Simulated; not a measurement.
Geometry relaxation, with input and output: PbO2 (part 1 of 2)

System: PbO2 (3 atoms in the cell).
Method: DFT, PBEsol, PAW with the program's default frozen-core files, scalar-relativistic, no spin polarisation.

The structure derives from an entry of the Crystallography Open Database. It belongs to a series of runs on one base structure; here: reactant 2 relaxed, PAW files. Figures and captions count atoms from 1; the log counts them from 0 in places.

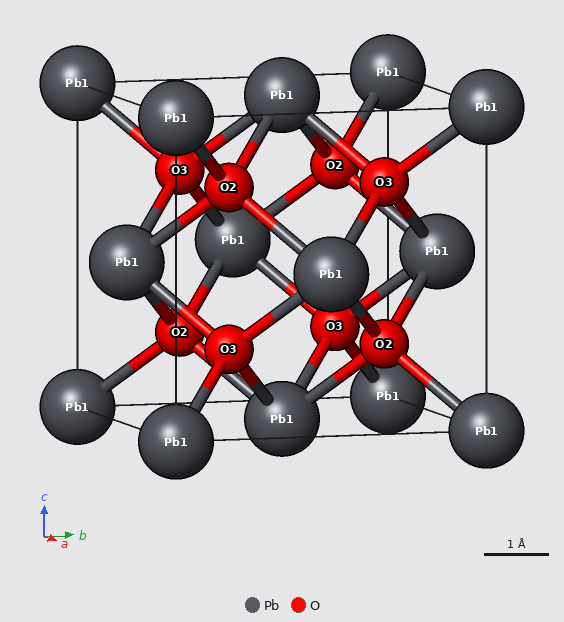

The starting structure (ball-and-stick view of the cell 4 times as large as that of the calculation, set on its symmetry axes, seen slightly off an axis; atoms are numbered from 1 in the order of the input).

### Results in brief

- outcome: converged
- space group (tolerance 0.01 Å): Fm-3m (225)
- electrons treated: 26
- free energy: −12873.8908 eV
- Fermi energy: 10.134 eV
- pressure: 0.02 GPa
- final volume: 37.88 Å³
- largest force (length of the vector) at the end: under 0.001 eV/Å
- final cell: a = 3.770 Å, b = 3.770 Å, c = 3.770 Å, α = 60.00°, β = 60.00°, γ = 60.00°
- hardware: 2 threads of Arm Neoverse V1, 24 GiB of memory available, shared host
- wall time: 7.2 s (CPU time 14 s)
- peak memory: 0.32 GiB

Spin–orbit coupling is left out, which matters for Pb.

### Input
```yaml
crystal:
  lattice:
    - [0.0, 2.57, 2.57]
    - [2.57, 0.0, 2.57]
    - [2.57, 2.57, 0.0]
  atoms:
    - { symbol: Pb, position: [0.0, 0.0, 0.0] }
    - { symbol: O, position: [0.25, 0.25, 0.25] }
    - { symbol: O, position: [0.75, 0.75, 0.75] }
kpoints:
  mp_grid: { grid: [9, 9, 9] }
scf:
  occupations: { method: fermi_dirac, width: 0.02 }
hamiltonian:
  xc: pbesol
  pseudopotentials: { kind: paw }
output:
  forces: true
  stress: true
  eigenvalues: true
relax:
  f_tol: 0.005
  max_steps: 50
  cell: {}
```

Command:
```bash
dft run input.yaml --threads 2 --pin off --max-ram 5120MiB --backend cpu --events-out ev --progress --plain --runs-dir out
```

### Output
```
Engine: dft, aarch64-unknown-linux-gnu
Pseudopotentials: kind: paw
Pseudopotential: Pb, paw, valence charge 14, recommended cutoff 420 eV (normal), Pb.paw
Pseudopotential: O, paw, valence charge 6, recommended cutoff 420 eV (normal), O.paw
Functional definition: PBEsol
  exchange = pbesol_x
  correlation = pbesol_c
Crystal: 3 atoms, lattice volume = 33.949 Å³
Basis set: ecut = 420 eV, 645 PW (Γ), exchange–correlation on 50×50×50 points (8 copies of the dense FFT grid, shifted against one another)
Bands: 17, of which v1, the nominal top of the filled ones, is band 13 counted from 1 (12 counted from 0)
Symmetry: 48 space group operations
Space group: Fm-3m (ITA 225), of the structure as read, at distance tolerance 3.2e-5 Å
k-points: 35 of 729
Non-local potential: Pb, projectors of the file, l = 0: 2, l = 1: 2, l = 2: 2, l = 3: 2
Non-local potential: O, projectors of the file, l = 0: 2, l = 1: 2, l = 2: 1
PAW form: soft (Blöchl's): semilocal exchange-correlation on the pseudo side does not see the compensation charge
PAW frozen core: Pb, regenerated for the run's functional, and the local potential with it (the file was generated under x = pbe(κ = 0.804, μ = 0.2195149727645171), c = pbe(β = 0.06672455060314922))
PAW frozen core: O, regenerated for the run's functional, and the local potential with it (the file was generated under x = pbe(κ = 0.804, μ = 0.2195149727645171), c = pbe(β = 0.06672455060314922))
PAW one-centre angular grid: Pb, 590 points (default); XC on 64 Gauss nodes
PAW one-centre angular grid: O, 110 points (default); XC on 64 Gauss nodes
Initial density: superposition of atomic densities (neutral atoms: chi_scale 0, normalization atom), corrected by the library's trained network
Initial wavefunctions: pseudopotential atomic-orbital guess
Functional: x = pbesol(κ = 0.804, μ = 0.12345679012345678), c = pbesol(β = 0.046)
SCF iter   1: F=—  HF=-12873.669395 eV  |F-HF|=—  |Δ(HF+E_count)|=         —  Δρ=1.34e-2  dr2=4.47e-2  ethr=1.77e-3  ⟨swp⟩=6.5  Hψ=3270  notcnv=0
preconditioner: auto → none  [insulator: Δε(μ)=0.224 eV  Ē_g=17.761 eV  σ=0.020 eV  W_gap=0.96  n_scr=14 (ndim 8)  ℏωp=32.5 eV  f_vac=0.039  D(μ)=0.13/eV (n_scr^D=0)  ε∞_Penn≈4.3]
SCF iter   2: F=—  HF=-12873.656869 eV  |F-HF|=—  |Δ(HF+E_count)|=   1.25e-2  Δρ=4.80e-3  dr2=6.03e-3  ethr=1.72e-4  ⟨swp⟩=3.4  Hψ=1607  notcnv=0
SCF iter   3: F=—  HF=-12873.654971 eV  |F-HF|=—  |Δ(HF+E_count)|=   1.90e-3  Δρ=1.10e-3  dr2=2.89e-4  ethr=2.32e-5  ⟨swp⟩=3.6  Hψ=1330  notcnv=0
SCF iter   4: F=—  HF=-12873.654973 eV  |F-HF|=—  |Δ(HF+E_count)|=   2.15e-6  Δρ=4.13e-4  dr2=2.12e-5  ethr=1.11e-6  ⟨swp⟩=3.0  Hψ=1137  notcnv=0
SCF iter   5: F=—  HF=-12873.654982 eV  |F-HF|=—  |Δ(HF+E_count)|=   8.21e-6  Δρ=3.76e-5  dr2=2.40e-7  ethr=8.15e-8  ⟨swp⟩=2.6  Hψ=1022  notcnv=0
SCF iter   6: F=-12873.654982 eV  HF=-12873.654982 eV  |F-HF|=1.37e-9  |Δ(HF+E_count)|=   8.99e-8  Δρ=3.58e-6  dr2=3.02e-9  ethr=3.85e-10  ⟨swp⟩=7.5  Hψ=3045  notcnv=0
SCF 1 converged in 6 iterations: F = -12873.654982 eV  dr2 = 3.02e-9
  greatest PAW one-centre occupation: 0.987 electrons in one spin orbital (limit 2), on the Pb atom at site 0 (counted from 0), in its partial waves of l = 2
relax step   1: F+E_penalty+E_count = -12873.65498159 eV  Δ(F+E_penalty+E_count) = +0.000e0 eV  max|allowed force component| = 9.252e-18 eV/Å  Δτ_max = 0.0000 Å  P = +21.493 GPa  Ω = 33.949 Å³  (6 SCF iters, dr2 threshold 1.00e-7 eV, accepted)
Crystal: 3 atoms, lattice volume = 37.897 Å³
Basis set: ecut = 420 eV, 725 PW (Γ), exchange–correlation on 50×50×50 points (8 copies of the dense FFT grid, shifted against one another)
Initial density: handed on by an earlier stage of this run
Initial wavefunctions: those handed on with the density
iter 1 solved again at ethr=7.40e-4 eV; its pass at ethr=3.10e-3 eV (dr2=1.92e-1 eV) is discarded
SCF iter   1: F=—  HF=-12873.910041 eV  |F-HF|=—  |Δ(HF+E_count)|=         —  Δρ=2.41e-2  dr2=1.92e-1  ethr=7.40e-4  ⟨swp⟩=1.2  Hψ=4104  notcnv=0
preconditioner: auto → LDOS  [insulator: Δε(μ)=0.598 eV  Ē_g=16.859 eV  σ=0.020 eV  W_gap=0.52  n_scr=14 (ndim 8)  ℏωp=30.8 eV  f_vac=0.064  D(μ)=1.27/eV (n_scr^D=14)  ε∞_Penn≈4.3  β→1.0]
SCF iter   2: F=—  HF=-12873.883808 eV  |F-HF|=—  |Δ(HF+E_count)|=   2.62e-2  Δρ=1.93e-2  dr2=9.54e-2  ethr=7.38e-4  ⟨swp⟩=3.0  Hψ=1268  notcnv=0
SCF iter   3: F=—  HF=-12873.858433 eV  |F-HF|=—  |Δ(HF+E_count)|=   2.54e-2  Δρ=7.57e-4  dr2=2.20e-4  ethr=3.67e-4  ⟨swp⟩=2.1  Hψ=1167  notcnv=0
SCF iter   4: F=—  HF=-12873.858447 eV  |F-HF|=—  |Δ(HF+E_count)|=   1.41e-5  Δρ=1.89e-4  dr2=1.33e-5  ethr=8.45e-7  ⟨swp⟩=2.5  Hψ=1140  notcnv=0
SCF iter   5: F=-12873.858444 eV  HF=-12873.858443 eV  |F-HF|=7.07e-8  |Δ(HF+E_count)|=   3.16e-6  Δρ=2.98e-5  dr2=1.53e-7  ethr=1.15e-9  ⟨swp⟩=6.3  Hψ=3522  notcnv=0
SCF 2 converged in 5 iterations: F = -12873.858444 eV  dr2 = 1.53e-7
  greatest PAW one-centre occupation: 0.986 electrons in one spin orbital (limit 2), on the Pb atom at site 0 (counted from 0), in its partial waves of l = 2
relax step   2: F+E_penalty+E_count = -12873.85844357 eV  Δ(F+E_penalty+E_count) = -2.035e-1 eV  max|allowed force component| = 1.180e-16 eV/Å  Δτ_max = 0.0000 Å  P = -1.320 GPa  Ω = 37.897 Å³  energy of the carried Pulay correction = -1.798e-2 eV  (5 SCF iters, dr2 threshold 3.00e-7 eV, accepted)
Crystal: 3 atoms, lattice volume = 37.644 Å³
iter 1 solved again at ethr=2.11e-6 eV; its pass at ethr=3.10e-3 eV (dr2=5.48e-4 eV) is discarded
SCF iter   1: F=—  HF=-12873.860873 eV  |F-HF|=—  |Δ(HF+E_count)|=         —  Δρ=1.28e-3  dr2=5.18e-4  ethr=2.11e-6  ⟨swp⟩=2.5  Hψ=3657  notcnv=0
preconditioner: auto → LDOS  [insulator: Δε(μ)=0.724 eV  Ē_g=16.960 eV  σ=0.020 eV  W_gap=0.53  n_scr=14 (ndim 8)  ℏωp=30.9 eV  f_vac=0.052  D(μ)=1.29/eV (n_scr^D=14)  ε∞_Penn≈4.3  β→1.0]
SCF iter   2: F=—  HF=-12873.860795 eV  |F-HF|=—  |Δ(HF+E_count)|=   7.75e-5  Δρ=9.71e-4  dr2=2.31e-4  ethr=1.99e-6  ⟨swp⟩=2.1  Hψ=1182  notcnv=0
SCF iter   3: F=—  HF=-12873.860720 eV  |F-HF|=—  |Δ(HF+E_count)|=   7.58e-5  Δρ=3.45e-5  dr2=4.32e-7  ethr=8.90e-7  ⟨swp⟩=2.1  Hψ=830  notcnv=0
SCF iter   4: F=-12873.860720 eV  HF=-12873.860720 eV  |F-HF|=2.08e-8  |Δ(HF+E_count)|=   8.05e-8  Δρ=8.55e-6  dr2=2.43e-8  ethr=1.15e-9  ⟨swp⟩=6.8  Hψ=2874  notcnv=0
SCF 3 converged in 4 iterations: F = -12873.860720 eV  dr2 = 2.43e-8
relax step   3: F+E_penalty+E_count = -12873.86071958 eV  Δ(F+E_penalty+E_count) = -2.276e-3 eV  max|allowed force component| = 3.238e-17 eV/Å  Δτ_max = 0.0000 Å  P = -0.169 GPa  Ω = 37.644 Å³  energy of the carried Pulay correction = -1.689e-2 eV  (4 SCF iters, dr2 threshold 3.00e-7 eV, accepted)
Crystal: 3 atoms, lattice volume = 37.607 Å³
iter 1 solved again at ethr=4.64e-8 eV; its pass at ethr=3.10e-3 eV (dr2=1.21e-5 eV) is discarded
SCF iter   1: F=—  HF=-12873.860917 eV  |F-HF|=—  |Δ(HF+E_count)|=         —  Δρ=1.88e-4  dr2=1.13e-5  ethr=4.64e-8  ⟨swp⟩=2.7  Hψ=3520  notcnv=0
preconditioner: auto → LDOS  [insulator: Δε(μ)=0.723 eV  Ē_g=16.966 eV  σ=0.020 eV  W_gap=0.53  n_scr=14 (ndim 8)  ℏωp=30.9 eV  f_vac=0.052  D(μ)=1.29/eV (n_scr^D=14)  ε∞_Penn≈4.3  β→1.0]
SCF iter   2: F=—  HF=-12873.860901 eV  |F-HF|=—  |Δ(HF+E_count)|=   1.66e-5  Δρ=1.42e-4  dr2=4.90e-6  ethr=4.34e-8  ⟨swp⟩=2.1  Hψ=1056  notcnv=0
SCF iter   3: F=-12873.860900 eV  HF=-12873.860900 eV  |F-HF|=2.22e-9  |Δ(HF+E_count)|=   1.33e-6  Δρ=5.59e-6  dr2=1.15e-8  ethr=2.76e-10  ⟨swp⟩=5.0  Hψ=3345  notcnv=0
SCF 4 converged in 3 iterations: F = -12873.860900 eV  dr2 = 1.15e-8
relax step   4: F+E_penalty+E_count = -12873.86089952 eV  Δ(F+E_penalty+E_count) = -1.799e-4 eV  max|allowed force component| = 3.392e-17 eV/Å  Δτ_max = 0.0000 Å  P = +0.001 GPa  Ω = 37.607 Å³  energy of the carried Pulay correction = -1.673e-2 eV  (3 SCF iters, dr2 threshold 7.17e-8 eV, accepted)
Basis set: ecut = 420 eV, 725 PW (Γ), exchange–correlation on 54×54×54 points (8 copies of the dense FFT grid, shifted against one another)
Initial wavefunctions: pseudopotential atomic-orbital guess (no wavefunctions were taken with the density)
iter 1 solved again at ethr=3.08e-7 eV; its pass at ethr=3.10e-3 eV (dr2=8.01e-5 eV) is discarded
SCF iter   1: F=—  HF=-12873.889636 eV  |F-HF|=—  |Δ(HF+E_count)|=         —  Δρ=1.30e-3  dr2=1.04e-4  ethr=3.08e-7  ⟨swp⟩=3.9  Hψ=4978  notcnv=0
preconditioner: auto → LDOS  [insulator: Δε(μ)=0.724 eV  Ē_g=16.965 eV  σ=0.020 eV  W_gap=0.53  n_scr=14 (ndim 8)  ℏωp=30.9 eV  f_vac=0.050  D(μ)=1.29/eV (n_scr^D=14)  ε∞_Penn≈4.3  β→1.0]
SCF iter   2: F=—  HF=-12873.889809 eV  |F-HF|=—  |Δ(HF+E_count)|=   1.73e-4  Δρ=5.21e-4  dr2=6.38e-5  ethr=3.08e-7  ⟨swp⟩=2.1  Hψ=1086  notcnv=0
SCF iter   3: F=—  HF=-12873.889798 eV  |F-HF|=—  |Δ(HF+E_count)|=   1.09e-5  Δρ=7.55e-5  dr2=9.29e-7  ethr=2.46e-7  ⟨swp⟩=2.0  Hψ=831  notcnv=0
SCF iter   4: F=—  HF=-12873.889796 eV  |F-HF|=—  |Δ(HF+E_count)|=   2.88e-6  Δρ=7.54e-6  dr2=5.69e-9  ethr=3.57e-9  ⟨swp⟩=2.1  Hψ=1019  notcnv=0
SCF iter   5: F=—  HF=-12873.889796 eV  |F-HF|=—  |Δ(HF+E_count)|=   5.56e-9  Δρ=9.92e-7  dr2=1.25e-10  ethr=2.19e-11  ⟨swp⟩=2.5  Hψ=1010  notcnv=0
SCF iter   6: F=-12873.889796 eV  HF=-12873.889796 eV  |F-HF|=1.82e-12  |Δ(HF+E_count)|=  7.09e-11  Δρ=1.54e-7  dr2=7.49e-12  ethr=1.00e-12  ⟨swp⟩=7.7  Hψ=3353  notcnv=0
SCF 5 converged in 6 iterations: F = -12873.889796 eV  dr2 = 7.49e-12
relax step   5: F+E_penalty+E_count = -12873.88979555 eV  Δ(F+E_penalty+E_count) = -2.890e-2 eV  max|allowed force component| = 2.698e-17 eV/Å  Δτ_max = 0.0000 Å  P = +1.139 GPa  Ω = 37.607 Å³  stress off target by 1.14e0 GPa  SCF on the basis re-selected at this cell (its energy is not comparable with the rows above)  (6 SCF iters)
basis re-selected at this cell: Δ(F+E_penalty+E_count) = -2.890e-2 eV, ΔP = +1.138 GPa vs the last step (what re-selecting the basis moved, of the pressure what is left beyond the Pulay correction that the steps carried, after the strain that the cell walked since its last selection, with what the two solves' SCF thresholds leave and, on support functions, any second-order correction that the steps lacked; it is no measure of the basis error at this ecutwfc). The dense FFT grid was sized anew with the basis: this SCF ran on 27×27×27 points, the steps before it on 25×25×25, so part of this shift can come from that change (see relax.cell in the input reference). This SCF's stress stands 1.14e0 GPa from its target on what of the cell is left free (relax.cell.stress_tol is 5.00e-2 GPa) and its largest allowed force component is 2.70e-17 eV/Å (relax.f_tol is 5.00e-3 eV/Å): not within both, so this SCF does not close the relaxation
Crystal: 3 atoms, lattice volume = 37.855 Å³
iter 1 solved again at ethr=2.06e-6 eV; its pass at ethr=3.10e-3 eV (dr2=5.37e-4 eV) is discarded
SCF iter   1: F=—  HF=-12873.889766 eV  |F-HF|=—  |Δ(HF+E_count)|=         —  Δρ=1.22e-3  dr2=4.89e-4  ethr=2.06e-6  ⟨swp⟩=2.4  Hψ=3673  notcnv=0
preconditioner: auto → LDOS  [insulator: Δε(μ)=0.693 eV  Ē_g=16.910 eV  σ=0.020 eV  W_gap=0.53  n_scr=14 (ndim 8)  ℏωp=30.8 eV  f_vac=0.050  D(μ)=1.29/eV (n_scr^D=14)  ε∞_Penn≈4.3  β→1.0]
SCF iter   2: F=—  HF=-12873.889697 eV  |F-HF|=—  |Δ(HF+E_count)|=   6.93e-5  Δρ=9.52e-4  dr2=2.28e-4  ethr=1.88e-6  ⟨swp⟩=2.1  Hψ=1181  notcnv=0
SCF iter   3: F=—  HF=-12873.889644 eV  |F-HF|=—  |Δ(HF+E_count)|=   5.32e-5  Δρ=3.76e-5  dr2=5.49e-7  ethr=8.76e-7  ⟨swp⟩=2.0  Hψ=821  notcnv=0
SCF iter   4: F=-12873.889644 eV  HF=-12873.889644 eV  |F-HF|=2.64e-8  |Δ(HF+E_count)|=   3.07e-8  Δρ=9.45e-6  dr2=3.11e-8  ethr=1.15e-9  ⟨swp⟩=6.9  Hψ=2902  notcnv=0
SCF 6 converged in 4 iterations: F = -12873.889644 eV  dr2 = 3.11e-8
relax step   6: F+E_penalty+E_count = -12873.88964395 eV  Δ(F+E_penalty+E_count) = +1.516e-4 eV  max|allowed force component| = 1.072e-16 eV/Å  Δτ_max = 0.0000 Å  P = +0.089 GPa  Ω = 37.855 Å³  energy of the carried Pulay correction = -1.095e-3 eV  (4 SCF iters, dr2 threshold 3.00e-7 eV, accepted)
Crystal: 3 atoms, lattice volume = 37.875 Å³
iter 1 solved again at ethr=1.42e-8 eV; its pass at ethr=3.10e-3 eV (dr2=3.69e-6 eV) is discarded
```
